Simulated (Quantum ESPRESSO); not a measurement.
**Monolayer T-CdBr2: surface electronic structure**

Aim: the bands that angle-resolved photoemission would see on monolayer T-CdBr2, and the vacuum level. Spin–orbit coupling is left out of the bands unless a step names it.

Main program and level: Quantum ESPRESSO 7.5; DFT, PBEsol, plane waves, ultrasoft GBRV pseudopotentials, scalar-relativistic.

### Step 1. The structure

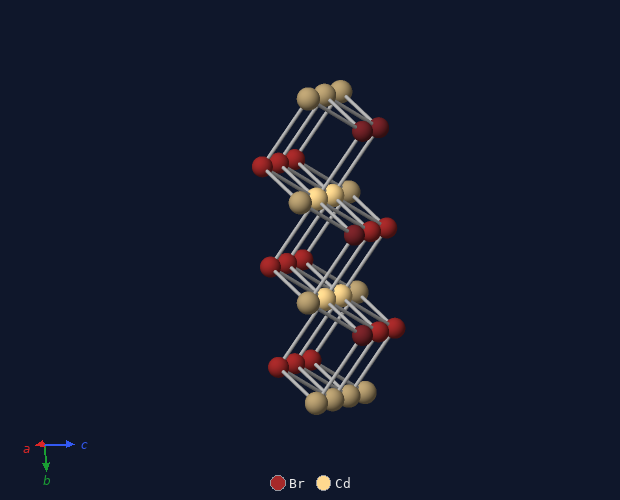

The cell as given, from the side, with the c axis across the page (bromine red, cadmium orange). 2×2×1 cells are drawn. Some periodic images of atoms are drawn too.

The cell holds 3 atoms: 2 Br and 1 Cd. Its edges and angles: a = 3.950 Å, b = 3.950 Å, c = 18.112 Å, α = 90.0°, β = 90.0°, γ = 120.0°. It derives from CdBr2. How the cell was made: sheets cut from a layered crystal; 1 sheet; biaxial strain (%): 0. Regions: L1, 1 atom (1 Br); L2, 1 atom (1 Cd); L3, 1 atom (1 Br). Vacuum lies along c.

### Step 2. Relaxation

The cut or typed positions aren't at rest, and spectra shift with geometry, so the relaxation comes first. A dispersion term is on.

relax.in

```
&control
  calculation = 'relax'
  prefix = 'pes'
  outdir = './tmp'
  pseudo_dir = './pp'
  tprnfor = .true.
  nstep = 45
  forc_conv_thr = 0.00117
/
&system
  ibrav = 0
  nat = 3
  ntyp = 2
  ecutwfc = 40.0
  ecutrho = 200.0
  occupations = 'smearing'
  nbnd = 21
  smearing = 'fd'
  degauss = 0.00147
  vdw_corr = 'dft-d3'
  dftd3_version = 4
/
&electrons
  conv_thr = 1.8e-08
  mixing_beta = 0.3
  electron_maxstep = 120
  mixing_mode = 'local-TF'
/
&ions
/
ATOMIC_SPECIES
Br 79.9040 br_pbesol_v1.4.uspp.F.UPF
Cd 112.4140 cd_pbesol_v1.uspp.F.UPF
CELL_PARAMETERS angstrom
 3.950000000 0.000000000 0.000000000
 -1.975000000 3.420800345 0.000000000
 0.000000000 0.000000000 18.111666667
ATOMIC_POSITIONS crystal
Br 0.333333333 0.666666667 0.585902273
Cd 0.666666667 0.333333333 0.500000000
Br 0.000000000 0.000000000 0.414097727
K_POINTS automatic
6 6 1 0 0 0
```

Command:

```bash
OMP_NUM_THREADS=1 mpirun -n 4 pw.x -nk 4 -in relax.in > relax.out
```

Log:

```text
Program PWSCF v.7.5 starts

     This program is part of the open-source Quantum ESPRESSO suite
     for quantum simulation of materials; please cite
         "P. Giannozzi et al., J. Phys.:Condens. Matter 21 395502 (2009);
         "P. Giannozzi et al., J. Phys.:Condens. Matter 29 465901 (2017);
         "P. Giannozzi et al., J. Chem. Phys. 152 154105 (2020);
          URL
     in publications or presentations arising from this work. More details at

     Parallel version (MPI & OpenMP), running on       4 processor cores
     Number of MPI processes:                 4
     Threads/MPI process:                     1

     MPI processes distributed on     1 nodes
     102258 MiB available memory on the printing compute node when the environment starts

     Current dimensions of program PWSCF are:
     Max number of different atomic species (ntypx) = 10
     Max number of k-points (npk) =  40000
     Max angular momentum in pseudopotentials (lmaxx) =  4
     Message from routine setup:
     using ibrav=0 with symmetry is DISCOURAGED, use correct ibrav instead

     K-points division:     npool     =       4
     Subspace diagonalization in iterative solution of the eigenvalue problem:
     a serial algorithm will be used

     G-vector sticks info
     --------------------
     sticks:   dense  smooth     PW     G-vecs:    dense   smooth      PW
     Sum         769     613    187                78791    56333    9081

     Using Slab Decomposition

     bravais-lattice index     =            0
     lattice parameter (alat)  =       7.4644  a.u.
     unit-cell volume          =    1651.5048 (a.u.)^3
     number of atoms/cell      =            3
     number of atomic types    =            2
     number of electrons       =        26.00
     number of Kohn-Sham states=           21
     kinetic-energy cutoff     =      40.0000  Ry
     charge density cutoff     =     200.0000  Ry
     scf convergence threshold =      1.8E-08
     mixing beta               =       0.3000
     number of iterations used =            8  local-TF  mixing
     energy convergence thresh.=      1.0E-04
     force convergence thresh. =      1.2E-03
     Exchange-correlation= SLA  PW   PSX  PSC
                           (   1   4  10   8   0   0   0)
     nstep                     =           45

     celldm(1)=   7.464418  celldm(2)=   0.000000  celldm(3)=   0.000000
     celldm(4)=   0.000000  celldm(5)=   0.000000  celldm(6)=   0.000000

     crystal axes: (cart. coord. in units of alat)
               a(1) = (   1.000000   0.000000   0.000000 )
               a(2) = (  -0.500000   0.866025   0.000000 )
               a(3) = (   0.000000   0.000000   4.585232 )

     reciprocal axes: (cart. coord. in units 2 pi/alat)
               b(1) = (  1.000000  0.577350 -0.000000 )
               b(2) = (  0.000000  1.154701  0.000000 )
               b(3) = (  0.000000 -0.000000  0.218091 )

     PseudoPot. # 1 for Br read from file:
     ./pp/br_pbesol_v1.4.uspp.F.UPF
     Pseudo is Ultrasoft + core correction, Zval =  7.0
     Generated by new atomic code, or converted to UPF format
     Using radial grid of  879 points,  6 beta functions with:
                l(1) =   0
                l(2) =   0
                l(3) =   1
                l(4) =   1
                l(5) =   2
                l(6) =   2
     Q(r) pseudized with  8 coefficients,  rinner =    1.200   1.200   1.200
                                                       1.200   1.200

     PseudoPot. # 2 for Cd read from file:
     ./pp/cd_pbesol_v1.uspp.F.UPF
     Pseudo is Ultrasoft + core correction, Zval = 12.0
     Generated by new atomic code, or converted to UPF format
     Using radial grid of  889 points,  6 beta functions with:
                l(1) =   0
                l(2) =   0
                l(3) =   1
                l(4) =   1
                l(5) =   2
                l(6) =   2
     Q(r) pseudized with  6 coefficients,  rinner =    1.000   1.000   1.000
                                                       1.000   1.000

     atomic species   valence    mass     pseudopotential
     Br                7.00    79.90400     Br( 1.00)
     Cd               12.00   112.41400     Cd( 1.00)

     12 Sym. Ops., with inversion, found ( 6 have fractional translation)

   Cartesian axes

     site n.     atom                  positions (alat units)
         1        Br     tau(   1) = (  -0.0000000   0.5773503   2.6864979  )
         2        Cd     tau(   2) = (   0.5000000   0.2886751   2.2926160  )
         3        Br     tau(   3) = (   0.0000000   0.0000000   1.8987342  )

     --------------------------------------------
     DFT-D3 Dispersion Correction (3-body terms):
     --------------------------------------------
       Reference C6 values for interpolation:

         atom   Coordination number   C6
         Br         0.000           334.26
         Br         0.997           338.48
         Cd         0.000           936.38
         Cd         1.954           526.90

       Values used:

         atom   Coordination number  R0_AB[au]  C6      C8
         Br         2.995            3.181    338.47  21401.43
         Cd         5.866            3.271    526.90  49267.81
         Br         2.995            3.181    338.47  21401.43

         Molecular C6 ( Ry / a.u.^6 ) =      3557.67

     number of k points=     7  Fermi-Dirac smearing, width (Ry)=  0.0015
                       cart. coord. in units 2pi/alat
        k(    1) = (   0.0000000   0.0000000   0.0000000), wk =   0.0555556
        k(    2) = (   0.0000000   0.1924501   0.0000000), wk =   0.3333333
        k(    3) = (   0.0000000   0.3849002   0.0000000), wk =   0.3333333
        k(    4) = (   0.0000000  -0.5773503   0.0000000), wk =   0.1666667
        k(    5) = (   0.1666667   0.2886751   0.0000000), wk =   0.3333333
        k(    6) = (   0.1666667   0.4811252   0.0000000), wk =   0.6666667
        k(    7) = (   0.3333333   0.5773503   0.0000000), wk =   0.1111111

     Dense  grid:    78791 G-vectors     FFT dimensions: (  36,  36, 160)

     Smooth grid:    56333 G-vectors     FFT dimensions: (  36,  36, 144)

     Estimated max dynamical RAM per process >     121.81 MB

     Estimated total dynamical RAM >     429.55 MB

     Initial potential from superposition of free atoms

     starting charge      25.4999, renormalised to      26.0000

     negative rho (up, down):  2.134E-02 0.000E+00
     Starting wfcs are   17 randomized atomic wfcs +    4 random wfcs

     total cpu time spent up to now is        0.9 secs

     per-process dynamical memory:    63.2 Mb

[...]
The total energy is F=E-TS. E is the sum of the following terms:
     one-electron contribution =    -611.69062781 Ry
     hartree contribution      =     315.81813303 Ry
     xc contribution           =     -78.42990327 Ry
     ewald contribution        =     178.60779134 Ry
     DFT-D3 Dispersion         =      -0.03543811 Ry

     convergence has been achieved in   5 iterations

[...]
Forces acting on atoms (cartesian axes, Ry/au):

     atom    1 type  1   force =     0.00000000    0.00000000    0.00125612
     atom    2 type  2   force =     0.00000000    0.00000000    0.00000000
     atom    3 type  1   force =     0.00000000    0.00000000   -0.00125612

     Total force =     0.001776     Total SCF correction =     0.000007
     Energy error            =      4.7E-06 Ry
     Gradient error          =      1.3E-03 Ry/Bohr

     number of scf cycles    =   3
     number of bfgs steps    =   2

     energy             old  =    -195.7300401457 Ry
     energy             new  =    -195.7300448111 Ry

     CASE: energy            _new < energy            _old

     new trust radius        =       0.0025657024 bohr
     new conv_thr            =       0.0000000002 Ry

ATOMIC_POSITIONS (crystal)
Br               0.3333333330        0.6666666670        0.5860726443
Cd               0.6666666670        0.3333333330        0.5000000000
Br              -0.0000000000       -0.0000000000        0.4139273557

     XML data file
     NEW-OLD atomic charge density approx. for the potential

[...]
total cpu time spent up to now is       39.3 secs

     per-process dynamical memory:    67.3 Mb

     Self-consistent Calculation

     iteration #  1     ecut=    40.00 Ry     beta= 0.30
     Davidson diagonalization with overlap
     ethr =  1.00E-06,  avg # of iterations =  2.3

     Threshold (ethr) on eigenvalues was too large:
     Diagonalizing with lowered threshold

     Davidson diagonalization with overlap
     ethr =  4.17E-08,  avg # of iterations =  5.1

     negative rho (up, down):  2.122E-02 0.000E+00

     total cpu time spent up to now is       41.7 secs

     total energy              =    -195.73005036 Ry
     estimated scf accuracy    <       0.00000010 Ry

     iteration #  2     ecut=    40.00 Ry     beta= 0.30
     Davidson diagonalization with overlap
     ethr =  3.91E-10,  avg # of iterations =  6.1

     negative rho (up, down):  2.122E-02 0.000E+00

     total cpu time spent up to now is       43.4 secs

     total energy              =    -195.73005049 Ry
     estimated scf accuracy    <       0.00000010 Ry

     iteration #  3     ecut=    40.00 Ry     beta= 0.30
     Davidson diagonalization with overlap
     ethr =  3.67E-10,  avg # of iterations =  1.0

     negative rho (up, down):  2.122E-02 0.000E+00

     total cpu time spent up to now is       44.8 secs

     total energy              =    -195.73005046 Ry
     estimated scf accuracy    <       0.00000007 Ry

     iteration #  4     ecut=    40.00 Ry     beta= 0.30
     Davidson diagonalization with overlap
     ethr =  2.56E-10,  avg # of iterations =  2.0

     negative rho (up, down):  2.122E-02 0.000E+00

     total cpu time spent up to now is       46.2 secs

     total energy              =    -195.73005047 Ry
     estimated scf accuracy    <          2.8E-09 Ry

     iteration #  5     ecut=    40.00 Ry     beta= 0.30
     Davidson diagonalization with overlap
     ethr =  1.07E-11,  avg # of iterations =  6.7

     negative rho (up, down):  2.122E-02 0.000E+00

     total cpu time spent up to now is       47.9 secs

     total energy              =    -195.73005047 Ry
     estimated scf accuracy    <          4.4E-10 Ry

     iteration #  6     ecut=    40.00 Ry     beta= 0.30
     Davidson diagonalization with overlap
     ethr =  1.68E-12,  avg # of iterations =  3.0

     negative rho (up, down):  2.122E-02 0.000E+00

     total cpu time spent up to now is       49.4 secs

     total energy              =    -195.73005046 Ry
     estimated scf accuracy    <          3.2E-10 Ry

     iteration #  7     ecut=    40.00 Ry     beta= 0.30
     Davidson diagonalization with overlap
     ethr =  1.23E-12,  avg # of iterations =  1.9

     negative rho (up, down):  2.122E-02 0.000E+00

     total cpu time spent up to now is       50.4 secs

     End of self-consistent calculation

          k = 0.0000 0.0000 0.0000 (  7083 PWs)   bands (ev):

[...]
3.4374   4.3551   4.6988   4.6988   5.4235

          k = 0.0000 0.1925 0.0000 (  7109 PWs)   bands (ev):

[...]
3.7183   3.9621   4.9181   5.0836   5.5794

          k = 0.0000 0.3849 0.0000 (  7073 PWs)   bands (ev):

[...]
4.4740   5.0536   5.2861   5.3518   5.5917

          k = 0.0000-0.5774 0.0000 (  7034 PWs)   bands (ev):

   -16.7248 -16.7099 -10.2774 -10.2310 -10.0524  -9.9124  -9.8785  -7.0825
    -6.3632  -4.9444  -4.8757  -3.7643  -3.5769   0.3444   2.5784   4.5719
     4.6218   5.2761   6.1299   6.1543   6.3992

          k = 0.1667 0.2887 0.0000 (  7055 PWs)   bands (ev):

   -16.9544 -16.7093 -10.2769 -10.2003 -10.0831 -10.0524  -9.9870  -6.8022
    -5.3100  -5.1019  -4.3469  -3.9093  -3.7606   1.0035   3.3427   3.5935
     4.3210   4.3958   5.1785   5.3247   5.6935

          k = 0.1667 0.4811 0.0000 (  7034 PWs)   bands (ev):

   -16.7525 -16.6837 -10.2419 -10.1662 -10.0476  -9.9784  -9.9303  -7.0035
    -6.0516  -5.3077  -4.9133  -3.9613  -3.7195   0.8177   3.3195   4.2928
     5.0477   5.1198   5.6366   6.0508   6.3312

          k = 0.3333 0.5774 0.0000 (  7008 PWs)   bands (ev):

   -16.6792 -16.6792 -10.1399 -10.1399 -10.0148 -10.0148  -9.9822  -6.9875
    -5.7423  -5.7423  -5.4376  -3.9103  -3.9103   1.0210   3.9855   3.9855
     5.7029   5.8961   6.3088   6.3088   6.4640

     the Fermi energy is    -2.3764 ev

!    total energy              =    -195.73005046 Ry
     estimated scf accuracy    <          7.6E-11 Ry
     smearing contrib. (-TS)   =       0.00000000 Ry
     internal energy E=F+TS    =    -195.73005046 Ry

     The total energy is F=E-TS. E is the sum of the following terms:
     one-electron contribution =    -611.45348869 Ry
     hartree contribution      =     315.69944102 Ry
     xc contribution           =     -78.42892498 Ry
     ewald contribution        =     178.48835272 Ry
     DFT-D3 Dispersion         =      -0.03543054 Ry

     convergence has been achieved in   7 iterations

     negative rho (up, down):  2.122E-02 0.000E+00

     Forces acting on atoms (cartesian axes, Ry/au):

     atom    1 type  1   force =     0.00000000   -0.00000000    0.00094315
     atom    2 type  2   force =     0.00000000    0.00000000    0.00000000
     atom    3 type  1   force =     0.00000000    0.00000000   -0.00094315

     Total force =     0.001334     Total SCF correction =     0.000015
     Energy error            =      5.7E-06 Ry
     Gradient error          =      9.4E-04 Ry/Bohr

     bfgs converged in   4 scf cycles and   3 bfgs steps
     (criteria: energy <  1.0E-04 Ry, force <  1.2E-03 Ry/Bohr)

     End of BFGS Geometry Optimization

     Final energy             =    -195.7300504639 Ry

     File ./tmp/pes.bfgs deleted, as requested
Begin final coordinates

ATOMIC_POSITIONS (crystal)
Br               0.3333333330        0.6666666670        0.5860726443
Cd               0.6666666670        0.3333333330        0.5000000000
Br              -0.0000000000       -0.0000000000        0.4139273557
End final coordinates

     XML data file, charge density, pseudopotentials, collected wavefunctions

     Called by init_run:

     Called by electrons:

     Called by c_bands:

     Called by *egterg:

     Called by h_psi:
                                        0.00s GPU  (     380 calls)

     General routines

     Parallel routines

=------------------------------------------------------------------------------=
   JOB DONE.
=------------------------------------------------------------------------------=
```

Elapsed: 51 s, on 4 MPI ranks of Arm Neoverse V1, shared host; 3.4 min of CPU time.

Hardly anything moved in the relaxation; the energy changed by under 0.2 meV an atom.

Numbers from this step:

| Quantity | Value |
| --- | --- |
| free energy | -2663.0430 eV |
| Fermi energy | -2.376 eV |
| gap on the k-mesh | 3.322 eV |

(Continued in part 2 of 3.)

[Logs are printed without paths, hosts, clocks, repeated set-up lines and the standing remarks that a program may print on its own settings, such as how far it seeks lower states.]

[Hosts, paths, dates, database ids (printed as entryN), source tags and the programs' standing remarks are cut or masked in the printed files.]

[Maps of the electrostatic potential energy from the unnamed code leave out the sawtooth potential of an applied field or a dipole correction, so their vacuum need not be flat; work functions include it.]
